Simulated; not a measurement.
# Angle-resolved view of monolayer T-SnSe2, part 3 of 3

Aim: the bands that angle-resolved photoemission would see on monolayer T-SnSe2, and the vacuum level. Spin–orbit coupling is left out of the bands unless a step names it.

DFT, LDA, plane-wave PAW, default files, scalar-relativistic.

So far: The structure; The crystal that the slab is cut from; Relaxation; Layer-resolved bands, DOS and potential.

### 4. Layer-resolved bands, DOS and potential (continued)

Regions along c: top from 10.2 to 14.6 Å, middle from 8.3 to 9.8 Å.

States with weight above 0.08 nearest the zero at K of the zone, within the window kept, -7.8 to 4.9 eV (levels that the program groups as degenerate share a row):

```
E (eV)  weight, total  weight, top  weight, middle
 -7.85           1.00         0.14            0.51
 -4.35           2.00         0.51            0.67
 -3.99           1.00         0.33            0.12
 -1.41           2.00         0.68            0.35
  1.41           1.00         0.35            0.23
  4.78           2.00         0.53            0.74
```

States with weight above 0.08 nearest the zero at Γ of the zone, within the window kept, -7.8 to 4.9 eV (levels that the program groups as degenerate share a row):

```
E (eV)  weight, total  weight, top  weight, middle
 -6.29           1.00         0.27            0.39
 -1.79           1.00         0.32            0.19
 -0.85           2.00         0.63            0.37
 -0.40           2.00         0.71            0.25
  1.34           1.00         0.24            0.27
  2.73           1.00         0.23            0.27
  4.31           2.00         0.34            0.99
```

States with weight above 0.08 nearest the zero at M of the zone, within the window kept, -7.8 to 4.9 eV (levels that the program groups as degenerate share a row):

```
E (eV)  weight, total  weight, top  weight, middle
 -7.72           1.00         0.18            0.45
 -5.18           1.00         0.28            0.25
 -2.96           1.00         0.30            0.28
 -2.75           1.00         0.25            0.30
 -1.27           1.00         0.33            0.20
 -0.75           1.00         0.39            0.07
  0.32           1.00         0.28            0.30
  3.62           1.00         0.27            0.21
  4.82           1.00         0.32            0.24
```

The largest force component on a free atom is 0.096 eV/Å. The relaxation held a dispersion term that this run leaves out, so the two needn't agree; the term doesn't enter the levels. At the Fermi level the DOS is 0.00 states/eV a cell, a small value.

### 5. A slab without images along the normal

Cutting the Coulomb interaction along the normal removes the images by another route.

input.yaml reads:

```yaml
crystal:
  lattice:
    - [3.7329506335, 0.0, 0.0]
    - [-1.8664753168, 3.2328300797, 0.0]
    - [0.0, 0.0, 18.055728]
  atoms:
    - { symbol: Se, position: [0.3333333333, 0.6666666667, 0.5876043402] }
    - { symbol: Sn, position: [0.0, 0.0, 0.5] }
    - { symbol: Se, position: [0.6666666667, 0.3333333333, 0.4123956598] }
  periodic: [true, true, false]
kpoints:
  mp_grid: { grid: [12, 12, 1] }
scf:
  occupations: { method: fermi_dirac, width: 0.02 }
  n_extra_bands: 8
hamiltonian:
  xc: lda
  pseudopotentials: { kind: paw }
output:
  forces: true
  write_potential: true
  volumetric_format: []
  dos:
    projected: true
    de: 0.05
    e_range: [-30, 12]
    method: { smearing: { sigma: 0.12, scheme: gaussian } }
```

On the command line:

```sh
> dft run input.yaml --threads 2 --pin off --max-ram 4096MiB --backend cpu --events-out ev --progress --plain --runs-dir out
```

Numbers of over 12 decimals in the logs are rounded to 6 here.

Output:

```text
Warning: crystal.periodic: the lattice vector that does not repeat stood 0.000° off the slab's normal, 18.056 Å along it as the deck builds it. The run solves the slab on a vector along the normal, 30.127 Å long, with every atom where it was (on the deck's vector they left 14.89 Å outside them, and the widest stretch free of ions among them is 1.58 Å). A fractional position that the run reports is one of the run's ce [...]
crystal.periodic: the lattice vector that does not repeat stood 0.000° off the slab's normal, 18.056 Å along it as the deck builds it. The run solves the slab on a vector along the normal, 30.127 Å long, with every atom where it was (on the deck's vector they left 14.89 Å outside them, and the widest stretch free of ions among them is 1.58 Å). A fractional position that the run reports is one of the run's cell, which [...]
[...]
Crystal: 3 atoms, lattice volume = 363.573 Å³
Basis set: ecut = 420 eV, 7121 PW (Γ)
Bands: 31, of which v1, the nominal top of the filled ones, is band 23 counted from 1 (22 counted from 0)
Symmetry: 12 space group operations
[...]
k-points: 19 of 144
[...]
SCF iter   1: F=—  HF=-16646.863373 eV  |F-HF|=—  |Δ(HF+E_count)|=         —  Δρ=2.68e-3  dr2=1.36e-2  ethr=1.77e-3  ⟨swp⟩=14.6  Hψ=4101  notcnv=0  defer=2
[...]
SCF iter   7: F=-16646.857971 eV  HF=-16646.857971 eV  |F-HF|=1.66e-8  |Δ(HF+E_count)|=   4.85e-8  Δρ=2.44e-6  dr2=5.85e-8  ethr=2.17e-10  ⟨swp⟩=24.8  Hψ=5746  notcnv=0
SCF 1 converged in 7 iterations: F = -16646.857971 eV  dr2 = 5.85e-8
[...]
SCF converged after 7 iterations
Free energy (F): -16646.857971 eV
[...]
Internal energy: -16646.857971 eV  (E = F + TS)
E sigma→0 (E₀):  -16646.857971 eV
Fermi energy:    -5.699911 eV
[...]
--- Forces (eV/Å), atoms counted from 1 ---
  atom   1  Se     0.00000000     0.00000000     0.09617771
  atom   2  Sn     0.00000000    -0.00000000     0.00000000
  atom   3  Se    -0.00000000     0.00000000    -0.09617771
  max |Σ_I F_I| component: 1.39e-17 eV/Å
--- Band table (eV; the first three rows and the last of 19) ---
  k-point 0: bands = [... 19 lower, -6.5455, -6.5455, -6.1029, -6.1029, -4.3603, -2.9647, -1.3890, -1.3890, ... 4 higher]
  k-point 1: bands = [... 19 lower, -7.2439, -6.7972, -6.5378, -6.0440, -3.9296, -2.4764, -1.5921, -1.2082, ... 4 higher]
  k-point 2: bands = [... 19 lower, -7.4843, -7.2641, -7.2330, -6.0613, -3.6755, -2.2173, -1.0321, -0.7938, ... 4 higher]
  k-point 18: bands = [... 19 lower, -10.0531, -9.6940, -7.1096, -7.1096, -4.2875, -0.9172, -0.9172, 0.6246, ... 4 higher]
  the weakly bound empty levels are not read free of the cell's end (no_gap_told)
```

Run time: 7 s. Hardware: 2 threads of Arm Neoverse V2, shared host; peak memory 0.58 GiB.

This step gave:

* Fermi energy: -5.700 eV
* gap by band count: 0.6670 eV

From the Fermi level. Table of planar mean, electrostatic potential by z:

```
z (Å)  planar mean, electrostatic potential (eV)
    0                                       5.70
    2                                       5.70
    4                                       5.70
    6                                       5.12
    8                                      -4.19
   10                                      -4.36
   12                                       5.01
   14                                       5.70
   16                                       5.70
   18                                       5.70
   20                                       5.70
   22                                       5.70
   24                                       5.70
   26                                       5.70
   28                                       5.70
```

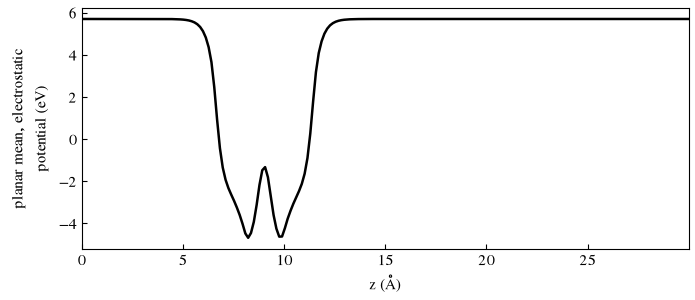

Planar mean, electrostatic potential against z.

The work function move by 0.00 eV at most against the base run, so this change doesn't matter for them.

### 6. Summary of results

```json
{
  "work function": "5.70 eV"
}
```

What this shows: The Fermi level of monolayer T-SnSe2 lies 5.70 eV below the vacuum. At 1486.7 eV the valence spectrum has its highest listed peaks within 13 eV at 1.2 eV (Se 4p), 3.0 eV (Se 4p), 4.7 eV (Se 4p), 7.6 eV (Sn 5s) and 12.3 eV (Se 4s), and the deeper Sn 4d line at 21.5 eV is higher still (without the spin–orbit splitting that a measurement shows). The shell named is the one with most of the intensity, cross sections included, not always the one with most states there. In the main run, from 1486.7 eV towards hard X-rays the Se 4s share grows by 16 points, as its cross section falls more slowly with photon energy than those of the shells it gains on. With Coulomb interaction cut along the normal, the gap goes from 0.67 to 0.67 eV. Semilocal functionals put filled localised shells such as Sn 4d too near the top of the filled states. Where the gap is narrow, the read-outs count from the Fermi level, which lies inside the gap. Spin–orbit coupling is left out, which matters for the heavy atoms here.

[Logs are printed without paths, hosts, clocks, repeated set-up lines and the standing remarks that a program may print on its own settings, such as how far it seeks lower states.]

[Hosts, paths, dates, database ids (printed as entryN), source tags and the programs' standing remarks are cut or masked in the printed files.]

[Maps of the electrostatic potential energy from the program leave out the sawtooth potential of an applied field or a dipole correction, so their vacuum need not be flat; work functions include it.]
